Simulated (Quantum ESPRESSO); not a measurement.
# NiI2: energy over the lowest, no spin polarisation against volume, fitted and tested on a withheld row

The database entry behind the starting cell differs from later determinations by our own check (c about 0.7 % short), so it need not match the best structure at ambient conditions.

System: NiI2, 1 Ni and 2 I in the cell, space group R-3m. From the study “NiI2: orders under volume”.

Method: PBE with U = 6 eV on Ni d; plane waves with GBRV 1.5 PBE potentials (Quantum ESPRESSO 7.5). Settings shared by all rows: cutoff 544.23 eV, fermi-dirac occupations, smearing width 0.05 eV.

The table, with one value held back:

```
volume (factor)  energy over the lowest, no spin polarisation (meV an atom)
           0.92                                                      462.84
           0.96                                                           ?
              1                                                      483.74
           1.04                                                      508.12
           1.08                                                      538.89
```

What energy over the lowest, no spin polarisation should the row at volume = 0.96 factor hold? Fit a suitable law to the other rows.

**Law.** Energy against volume follows the Birch–Murnaghan form, which is a polynomial in the Eulerian strain: second order (which fixes B′ at 4), a parabola in t = (V/1)^(−2/3) − 1. In symbols, E = c0 + c1 t + c2 t², with energy over the lowest, no spin polarisation in meV an atom.

**Fit.** Least squares on 4 rows gives c0 = 483.832, c1 = -759.184 and c2 = 6852.77.

```
volume (factor)          t  computed      fit  computed − fit
           0.92   0.057162    462.84  462.827           0.013
              1          0    483.74  483.832          -0.092
           1.04  -0.025808    508.12  507.990           0.130
           1.08  -0.050013    538.89  538.942          -0.052
```

The slope vanishes at t = 0.05539, so the minimum lies at V = 1 × (1 + t)^(−3/2) = 0.9223. That is the minimum of this magnetic state alone.

Shape and fractional positions are held, so this modulus can lie above that of a cell free to relax.

**Prediction.** At volume = 0.96 factor, t = 0.027588, so the law predicts 468.103 meV an atom. The computed value is 467.85 meV an atom, 0.253 below the prediction. The row lies between fitted rows, so this is an interpolation.

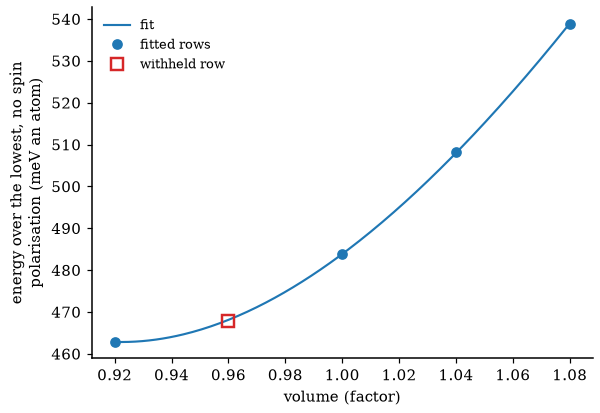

The rows, the fitted law and the withheld row.

Wall times in the study that this comes from, which may hold more runs than are used here (Quantum ESPRESSO's pw.x, SCF, NiI2, cutoff 544.2 eV), all on 4 MPI ranks of Arm Neoverse V1, shared host:

| level | atoms | k-mesh | runs | wall time |
| --- | --- | --- | --- | --- |
| PBE+U, spin-polarised | 3 | 6×6×6 | 5 | 93 to 98 s each |
| PBE+U, spin-polarised | 6 | 6×6×3 | 5 | 7.8 to 8.5 min each |
| PBE+U | 3 | 6×6×6 | 5 | 44 to 48 s each |

[Logs and program files are shortened in this print: banners, set-up blocks, solver, clock and traceback lines can be left out without a mark of their own.]

[Logs are printed without paths, hosts, clocks, repeated set-up lines and the standing remarks that a program may print on its own settings, such as how far it seeks lower states.]

[Hosts, paths, dates, database ids (printed as entryN), source tags and the programs' standing remarks are cut or masked in the printed files.]

[Where a cell is said to come from a database of computed structures, the database is the Materials Project.]
